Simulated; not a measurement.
# Si3N4 (P6_3/m):C_Si, thermodynamic levels from a 126-atom cell

Aim: at which Fermi levels does C_Si in Si3N4 (P6_3/m) change its charge? The model is a cell of 126 host atoms with 1 Si taken out and 1 C put in.

Method: place-levels on PBEsol runs: charge-transition levels and formation energies with image-charge correction and potential alignment at the atomic sites; PAW set soft_1.

### Step 1. The structure

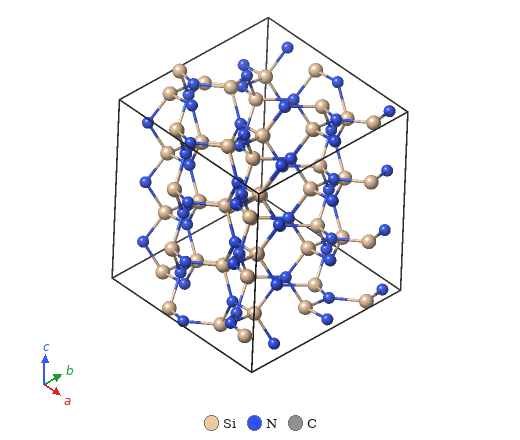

The cell as given, slightly off an axis (silicon light orange, nitrogen blue, carbon grey). C lies hidden behind other atoms in this view. Some periodic images of atoms are drawn too.

The cell holds 126 atoms: 53 Si, 72 N and 1 C. Cell: a = 13.206 Å, b = 13.206 Å, c = 8.731 Å, α = 90.0°, β = 90.0°, γ = 120.0°. It derives from Si3N4 (space group P6_3/m). Nearest the centre at fractional (0.353, 0.473, 0.583): C44 at 0.00 Å, N62 at 1.73 Å, N113 at 1.74 Å, N71 at 1.74 Å, N67 at 1.74 Å, Si86 at 2.91 Å, Si2 at 2.91 Å, Si56 at 3.00 Å.

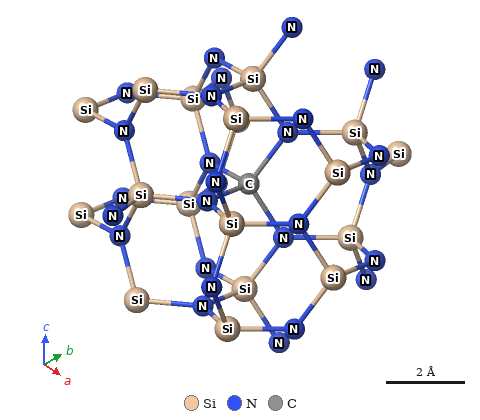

The atoms within 5 Å of the centre.

Known beforehand: the electronic dielectric constant, (4.29, 4.29, 4.37), and the static one, (8.29, 8.29, 8.25), from a response run on this crystal (DFPT, PBEsol) at that run's own cell.

The cell's shortest repeat is 8.7 Å.

### Step 2. The runs of each charge state

Levels follow from differences of total energies between charge states, each relaxed by itself.

Each atom starts 0.05 Å or so off its site in a random direction: a symmetric start keeps its symmetry, and would miss off-centre moves and Jahn–Teller distortions. Forces are taken at one point at (¼, ¼, ¼). The cell holds 1 electron more than the neutral one, with a uniform background that keeps it neutral on the whole. The electron count is odd, so at least one spin is unpaired; this run locks the moment at 1 μB.

The sampling was tested on the host first: at the k-points planned (1x1x1 shifted 0.25 0.25 0.25) its energy lies 0.000 eV an atom from the dense-mesh value, under the bound of 0.02 eV set for this test; that bounds the host's error, not the defect's.

One of the inputs; charge, spin and start change from state to state.

The input, qm1_M1.relax/input.yaml:

```yaml
crystal:
  lattice:
    - [11.43668588, 6.60297367, 0.0]
    - [-11.43668588, 6.60297367, 0.0]
    - [0.0, 0.0, 2.91025578]
  atoms:
    - { symbol: Si, position: [0.01950046, 0.80655545, 0.75] }
    - { symbol: Si, position: [0.3528338, 0.47322211, 0.75] }
    - { symbol: Si, position: [0.68616713, 0.13988878, 0.75] }
    - { symbol: Si, position: [0.21294502, 0.01950046, 0.25] }
    - { symbol: Si, position: [0.54627835, 0.68616713, 0.25] }
    - { symbol: Si, position: [0.87961168, 0.3528338, 0.25] }
    - { symbol: Si, position: [0.13988878, 0.45372165, 0.25] }
    - { symbol: Si, position: [0.47322211, 0.12038832, 0.25] }
    - { symbol: Si, position: [0.80655545, 0.78705498, 0.25] }
    - { symbol: Si, position: [0.19344455, 0.21294502, 0.75] }
    - { symbol: Si, position: [0.52677789, 0.87961168, 0.75] }
    - { symbol: Si, position: [0.86011122, 0.54627835, 0.75] }
    - { symbol: Si, position: [0.12038832, 0.6471662, 0.75] }
    - { symbol: Si, position: [0.45372165, 0.31383287, 0.75] }
    - { symbol: Si, position: [0.78705498, 0.98049954, 0.75] }
    - { symbol: Si, position: [0.31383287, 0.86011122, 0.25] }
    - { symbol: Si, position: [0.6471662, 0.52677789, 0.25] }
    - { symbol: Si, position: [0.98049954, 0.19344455, 0.25] }
    - { symbol: "N", position: [0.0, 0.66666667, 0.75] }
    - { symbol: "N", position: [0.33333333, 0.33333333, 0.75] }
    - { symbol: "N", position: [0.66666667, 0.0, 0.75] }
    - { symbol: "N", position: [0.0, 0.33333333, 0.25] }
    - { symbol: "N", position: [0.33333333, 0.0, 0.25] }
    - { symbol: "N", position: [0.66666667, 0.66666667, 0.25] }
    - { symbol: "N", position: [0.21345843, 0.45653274, 0.75] }
    - { symbol: "N", position: [0.54679176, 0.12319941, 0.75] }
    - { symbol: "N", position: [0.8801251, 0.78986608, 0.75] }
    - { symbol: "N", position: [0.09025902, 0.8801251, 0.25] }
    - { symbol: "N", position: [0.42359235, 0.54679176, 0.25] }
    - { symbol: "N", position: [0.75692569, 0.21345843, 0.25] }
    - { symbol: "N", position: [0.12319941, 0.57640765, 0.25] }
    - { symbol: "N", position: [0.45653274, 0.24307431, 0.25] }
    - { symbol: "N", position: [0.78986608, 0.90974098, 0.25] }
    - { symbol: "N", position: [0.21013392, 0.09025902, 0.75] }
    - { symbol: "N", position: [0.54346726, 0.75692569, 0.75] }
    - { symbol: "N", position: [0.87680059, 0.42359235, 0.75] }
    - { symbol: "N", position: [0.1198749, 0.21013392, 0.25] }
    - { symbol: "N", position: [0.45320824, 0.87680059, 0.25] }
    - { symbol: "N", position: [0.78654157, 0.54346726, 0.25] }
    - { symbol: "N", position: [0.24307431, 0.78654157, 0.75] }
    - { symbol: "N", position: [0.57640765, 0.45320824, 0.75] }
    - { symbol: "N", position: [0.90974098, 0.1198749, 0.75] }
  supercell: [1, 1, 3]
  defects: [{ substitution: { at: 43, symbol: C } }]
total_charge: -1
basis:
  ecutwfc: 420
  xc_grid: 2
hamiltonian:
  xc: pbesol
  pseudopotentials: { kind: paw, paw: { folder: soft_1 }, xc_functional: pbe }
kpoints:
  mp_grid: { grid: [1, 1, 1], shift: [0.25, 0.25, 0.25] }
magnetization:
  spin_polarized: true
  initial_magnetization: 1
  spin_locking: { lock_magnetization: hard }
scf:
  occupations: { method: fixed }
  max_iter: 80
output:
  forces: true
  charged_corrections: { epsilon: [4.29, 4.29, 4.37], static_epsilon: [8.29, 8.29, 8.25] }
relax:
  f_tol: 0.02
  max_steps: 80
  random_displacement: { amplitude: 0.05, seed: 344 }
checkpoint:
  write: "../qm1_M1.relax.run"
  compress: false
  write_wavefunctions: true
  write_every: 100000
```

The run is started by

```console
$ dft run input.yaml --threads 8 --pin off --max-ram 22609MiB --backend cpu --events-out ev --progress --plain --runs-dir out
```

The relaxed structure is kept and the sampling changed to a 2×2×2 shifted mesh.

The run of this state that the levels use, under PBEsol:

The input, qm1_M1.point/input.yaml:

```yaml
crystal:
  checkpoint: "../qm1_M1.relax.run"
  host: checkpoint
total_charge: -1
basis:
  ecutwfc: 420
  xc_grid: 2
hamiltonian:
  xc: pbesol
  pseudopotentials: { kind: paw, paw: { folder: soft_1 }, xc_functional: pbe }
kpoints:
  mp_grid: { grid: [2, 2, 2], shift: [0.5, 0.5, 0.5] }
magnetization:
  spin_polarized: true
  initial_magnetization: 1
  spin_locking: { lock_magnetization: hard }
scf:
  occupations: { method: fermi_dirac, width: 0.01 }
  max_iter: 80
output:
  forces: true
  eigenvalues: true
  charged_corrections:
    epsilon: [4.29, 4.29, 4.37]
    static_epsilon: [8.29, 8.29, 8.25]
    defect_position: [0.352834, 0.473222, 0.583333]
  eigenstates: { localisation: true }
  populations: true
  efg: {}
  band_densities: [{ bands: [v1, v1] }, { bands: [c1, c1] }]
  write_density: true
  write_potential: true
  volumetric_format: npy
checkpoint:
  read: "../qm1_M1.relax.run"
  write: "../qm1_M1.point.run"
  compress: false
  write_wavefunctions: false
  write_every: 100000
```

Relaxations under PBEsol at one point at (¼, ¼, ¼); times on 8 threads of Arm Neoverse V2, shared host:

```csv
charge,moment (μB),occupations,outcome,steps,largest displacement against the far atoms (Å),time
−1,1,fixed,converged,17,0.37,8.4 min
0,0,fixed,converged,7,0.22,1.9 min
+1,1,fixed,converged,6,0.23,4.3 min
```

Single points under PBEsol at a 2×2×2 shifted mesh; times on 8 threads of Arm Neoverse V2, shared host:

| charge | moment (μB) | occupations | outcome | time |
| --- | --- | --- | --- | --- |
| −1 | 1 | fermi-dirac | converged | 4.9 min |
| 0 | 0 | fermi-dirac | converged | 2 min |
| +1 | 1 | fermi-dirac | converged | 5.7 min |

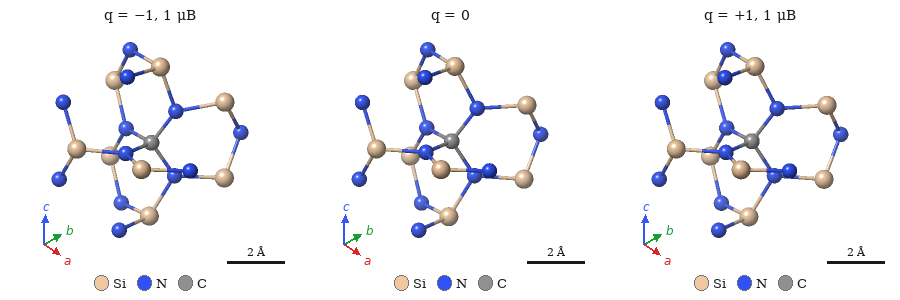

The structures near the centre after relaxation with PBEsol, by charge.

Distances (Å) from C44 to the nearest atoms after relaxation with PBEsol:

```
charge  moment (μB)      1.      2.      3.      4.       5.       6.
    −1            1  N 1.48  N 1.50  N 1.53  N 1.54  Si 2.77  Si 2.85
     0            0  N 1.51  N 1.53  N 1.54  N 1.54  Si 2.86  Si 2.86
    +1            1  N 1.52  N 1.53  N 1.53  N 1.54  Si 2.86  Si 2.86
```

### Step 3. place-levels, PBEsol

A charged cell interacts with its images and the background, and its potential has another zero than the host's. place-levels removes the first by a point-charge model, screened by the static dielectric constant since the ions have relaxed around the charge, and the second by comparing potentials at atoms far from the defect.

The host is a run of the defect-free crystal in the same cutoffs, grids and k-points, so that basis and sampling errors cancel in part in the differences. Its band edges come from a run of the primitive cell that searches the zone for them. The host is run in a cell of 42 atoms on a matching mesh. Chemical potentials are energies per atom of Si (diamond) and C (diamond), run with the same functional and cutoff. Carbon is taken as diamond, which semilocal functionals can put about 0.1 eV an atom over graphite.

The input, levels.point.yaml:

```yaml
host:
  run: host.point.run
  levels_from: { run: edges.point.run }
states: [qm1_M1.point.run, q0.point.run, qp1_M1.point.run]
geometry_from:
  qm1_M1.point.run: qm1_M1.relax.run
  q0.point.run: q0.relax.run
  qp1_M1.point.run: qp1_M1.relax.run
  host.point.run: host.relax.run
chemical_potentials:
  Si:
    energy: -621.49341
    dataset: <sha256 of the dataset>
  C:
    energy: -246.668769
    dataset: "<sha256 of the dataset>"
epsilon: [4.29, 4.29, 4.37]
static_epsilon: [8.29, 8.29, 8.25]
vertical:
  - { from: qm1_M1.point.run, to: qm1_M1.point_neutral.run }
  - { from: qp1_M1.point.run, to: qp1_M1.point_neutral.run }
```

The run is started by

```console
$ dft place-levels levels.point.yaml -- --threads 8 --pin off --max-ram 22609MiB
```

Numbers of over 12 decimals in the logs are rounded to 6 here.

What it wrote:

```text
[... repeated set-up lines and file paths are left out, and long positions are rounded to six places ...]
(+1/0) 0.000 eV above the valence edge (-0.231 eV without the band-filling correction), 4.186 eV under the conduction edge
(0/-1) 3.778 eV above the valence edge, 0.409 eV under the conduction edge
formation energy of charge +1: +5.345 eV with the Fermi level at the valence edge
formation energy of charge 0: +5.345 eV with the Fermi level at the valence edge
formation energy of charge -1: +9.123 eV with the Fermi level at the valence edge
vertical -1 to 0: no energy, since no alignment is typed
  the change from vertical[0].from (qm1_M1.point.run) to vertical[0].to (qm1_M1.point_neutral.run): by its potential at epsilon [4.29, 4.29, 4.37] it stands at 0.462 0.567 0.880, with an rms radius of about 2.1 Å (1.1 1.1 1.4 Å across the planes of the cell's [...]
vertical +1 to 0: no energy, since no alignment is typed
  the change from vertical[1].from (qp1_M1.point.run) to vertical[1].to (qp1_M1.point_neutral.run): by its potential at epsilon [4.29, 4.29, 4.37] it stands at 0.389 0.408 0.585, with an rms radius of about 6.5 Å (3.9 4.1 3.3 Å across the planes of the cell's [...]
  edges by pbesol of host.levels_from (edges.point.run), its mesh sampled to repeats of 26.19 Å (the valence edge +0.130 eV and the conduction edge -0.336 eV from those of the host's own run), gap 4.186 eV; the host is sampled to repeats of 26.41 Å
  the defect's cells are sampled to repeats of 26.41 Å, like sampling
  charge +1: -60592.1102 eV with its correction of +0.061 eV, at epsilon [8.29, 8.29, 8.25], aligned at sites: -0.1574 eV, mean over 89 atomic sites at or beyond 4.37 Å from the defect at [0.3528, 0.4732, 0.5833], with +0.000000 for the charge's moments and [...]
  states[2] (qp1_M1.point.run): levels filled in part (TS 0.002 eV): its energy is of no whole electron's
  charge 0: +0.000 eV for its dipole among its images, +0.000 omitted
  charge -1: -60572.3196 eV with its correction of +0.234 eV, at epsilon [8.29, 8.29, 8.25], aligned at sites: -0.0157 eV, mean over 89 atomic sites at or beyond 4.37 Å from the defect at [0.3528, 0.4732, 0.5833], with +0.024974 for the charge's moments and [...]
  of states[2] (qp1_M1.point.run): it parts from the run at its places by a charge that spreads by about 3.3 Å along one vector (1.5 Å or more is wide), by its potential at epsilon [4.29, 4.29, 4.37], taken for that of held ions (one typed too small widens [...]
  of states[0] (qm1_M1.point.run): stability_check_not_made
  of vertical[0].from (qm1_M1.point.run): stability_check_not_made
  vertical[1].from (qp1_M1.point.run): levels filled in part (TS 0.002 eV): its energy is of no whole electron's
  of vertical[1].from (qp1_M1.point.run): its moments are held at its close (magnetization.spin_locking), by a field of 0.009 eV a Bohr magneton, and its energy and levels are of the state that this holds: a run that lets them go can end lower; [...]
```

Elapsed: 0.44 s, on 8 threads of Arm Neoverse V2, shared host.

Levels between the charges placed, in eV above the valence top:

```
        gap (eV)  (+1/0)  (0/−1)
PBEsol      4.19    0.00    3.78
```

Corrections by state:

```
charge  moment (μB)  image terms and alignment (eV)  band filling (eV)                               ε used  over the lowest of its charge, as the program ranks them, band filling apart (eV)
    +1          1.0                           0.061             -0.231  principal values (8.25, 8.29, 8.29)                                                                              0.000
     0          0.0                           0.000                  -                                    -                                                                              0.000
    −1          1.0                           0.234                  -  principal values (8.25, 8.29, 8.29)                                                                              0.000
```

The charged structures listed were also run neutral, and place-levels reads from each pair, by the potential or the spins, how wide the charge is by which they differ; that can be the carrier of either run.

| charge | rms radius (Å) | spread where it is widest against the cell (Å) | wide from (Å) | reading |
| --- | --- | --- | --- | --- |
| +1 | 6.5 | 3.28 | 1.51 | wide |
| −1 | 2.1 | 1.44 | 1.51 | narrow |

The neutral runs of these pairs need not share the spin of the lowest neutral state, and very wide values only mean spread over the cell.

From the program's caveats on the states, each cut to its opening words:

- charge +1 (1 μB): it parts from the run at its places by a charge that spreads by about 3.3 Å along one vector (1.5 Å or more is wide), by its potential at epsilon [4.29, 4.29, [...]
- charge +1 (1 μB): a band-filling correction moves a carrier to the host's band edge, which changes its energy by -0.231 eV
- charge +1 (1 μB): its alignment with the host at atomic sites is doubtful: the mean over the far sites moves by +0.0511 eV from their farther parts to their nearer, more than [...]
- charge +1 (1 μB): its moments are held at its close (magnetization.spin_locking), by a field of 0.009 eV a Bohr magneton, and its energy and levels are of the state that this [...]
- charge −1 (1 μB): flagged: stability check not made

The host's formation energy from the elements is -1.218 eV per atom; it sets how far the chemical potentials can move.

Limit set by the element alone; other compounds of these elements are not counted. Chemical potentials from the elements' reference states: N 0.00 eV, Si -2.84 eV, C 0.00 eV. Formation energies (N-rich), with the Fermi level at the valence top and at the conduction bottom (gap 4.19 eV):

```
charge  at valence top (eV)  at conduction bottom (eV)  correction included (eV)
    +1                 2.50                       6.69                     -0.17
     0                 2.50                       2.50                      0.00
    −1                 6.28                       2.09                      0.23
```

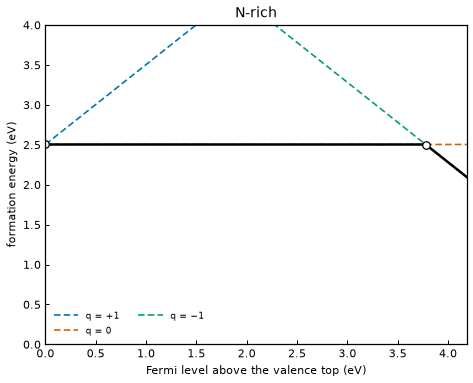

Formation energy against Fermi level; the thick line follows the lowest charge state and circles mark the transition levels.

Limit set by the element alone; other compounds of these elements are not counted. Chemical potentials from the elements' reference states: Si 0.00 eV, N -2.13 eV, C 0.00 eV. Formation energies (Si-rich), with the Fermi level at the valence top and at the conduction bottom (gap 4.19 eV):

| charge | at valence top (eV) | at conduction bottom (eV) | correction included (eV) |
| --- | --- | --- | --- |
| +1 | 5.34 | 9.53 | -0.17 |
| 0 | 5.34 | 5.34 | 0.00 |
| −1 | 9.12 | 4.94 | 0.23 |

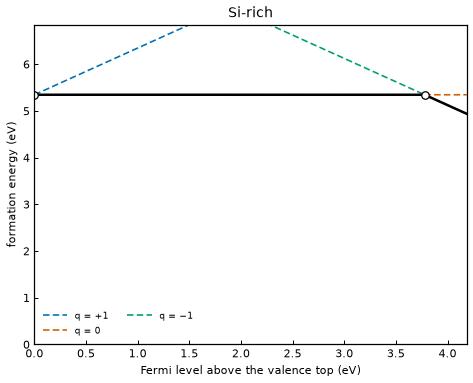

Formation energy against Fermi level; the thick line follows the lowest charge state and circles mark the transition levels.

Charge transition levels, in eV, zero at the valence-band top of the host:

|  | conduction bottom | valence top |
| --- | --- | --- |
| C_Si | 4.19 | 0.00 |

```csv
,level,energy (eV)
C_Si,(+1/0),0.00
C_Si,(0/−1),3.78
```

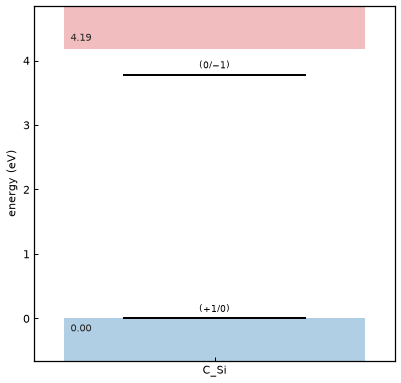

Charge transition levels. Shaded: valence and conduction bands.

### Step 4. Effect of the sampling

The relaxations' own energies give the levels at their sampling, for comparison.

The input, levels.relax_mesh.yaml:

```yaml
host:
  run: host.relax.run
  levels_from: { run: edges.relax.run }
states: [qm1_M1.relax.run, q0.relax.run, qp1_M1.relax.run]
chemical_potentials:
  Si:
    energy: -621.49341
    dataset: <sha256 of the dataset>
  C:
    energy: -246.668769
    dataset: "<sha256 of the dataset>"
```

The run is started by

```console
$ dft place-levels levels.relax_mesh.yaml -- --threads 8 --pin off --max-ram 22609MiB
```

What it wrote:

```text
[...]
(0/-1) 3.777 eV above the valence edge, 0.409 eV under the conduction edge
formation energy of charge +1: +5.345 eV with the Fermi level at the valence edge
formation energy of charge 0: +5.345 eV with the Fermi level at the valence edge
formation energy of charge -1: +9.122 eV with the Fermi level at the valence edge
  edges by pbesol of host.levels_from (edges.relax.run), its mesh sampled to repeats of 26.19 Å (the valence edge +0.231 eV and the conduction edge -0.359 eV from those of the host's own run), gap 4.186 eV; the host is sampled to repeats of 15.83 Å
[... the lines on each state left out ...]
```

Run time: 0.15 s. Hardware: 8 threads.

Levels between neighbouring charges, in eV above the valence top:

```
                        gap (eV)  (+1/0)  (0/−1)
one point at (¼, ¼, ¼)      4.19    0.00    3.78
  a 2×2×2 shifted mesh      4.19    0.00    3.78
```

Going from one point at (¼, ¼, ¼) to a 2×2×2 shifted mesh moves the levels that carry no band-filling term by up to 0.00 eV and formation energies against the elements by up to 0.00 eV; band-filling terms, which differ between samplings, are in these energies.

### Step 5. Summary of results

- gap of the host: 4.19 eV (PBEsol)
- level (plus 1/0): 0.00 eV above the valence top (-0.23 eV above the valence top without the band-filling term)
- level (0/minus 1): 3.78 eV above the valence top
- lowest of the charges placed, just above the valence top (0.02 eV): 0
- lowest of the charges placed, just below the conduction bottom (0.02 eV): −1
- lowest formation energy at mid-gap of the charges run, N-rich: 2.50 eV
- lowest formation energy at mid-gap of the charges run, Si-rich: 5.34 eV

What this shows: Of the charges placed (−1, 0 and +1), the lowest changes at 3.78 eV (0/−1) above the valence top, in a gap of 4.19 eV. Charges below −1 were not placed, so these runs say nothing of levels that involve them. States placed: +1 at 1 μB; 0 at 0 μB; −1 at 1 μB. Other spin states or structures, where not listed, weren't placed. The program finds carriers beyond a band edge of the host and adds a band-filling term at charge +1 (-0.23 eV); steps to such a charge show no bound level, and a defect level inside a band would be read the same way. C is taken at its element; compounds, which aren't counted here, bound the chemical potentials and would shift these formation energies. Going from one point at (¼, ¼, ¼) to a 2×2×2 shifted mesh moves the levels that carry no band-filling term by up to 0.00 eV and formation energies against the elements by up to 0.00 eV; band-filling terms, which differ between samplings, are in these energies. The program doubts the alignment of potentials for at least one state, a sign that the cell is small. Keep in mind: the images are only 8.7 Å apart; PBEsol makes the gap too small and tends to spread out bound carriers; where a gas molecule sets a chemical potential or the host's formation energy, its binding is uncorrected; force components of up to 0.19 eV/Å remain in a run at the final settings.

[Logs are printed without paths, hosts, clocks, repeated set-up lines and the standing remarks that a program may print on its own settings, such as how far it seeks lower states.]

[Hosts, paths, dates, database ids (printed as entryN), source tags and the programs' standing remarks are cut or masked in the printed files.]

[Where a table of states has a column of steps, it counts the stored structures, which are thinned; the runs took as many ionic steps or more.]

[A defect's name tells the site on which it was built; relaxed atoms can leave that site.]

[For some hosts the program warned that the k-mesh of the response run may be too coarse for force constants and the static dielectric constant; such warnings are not shown here.]
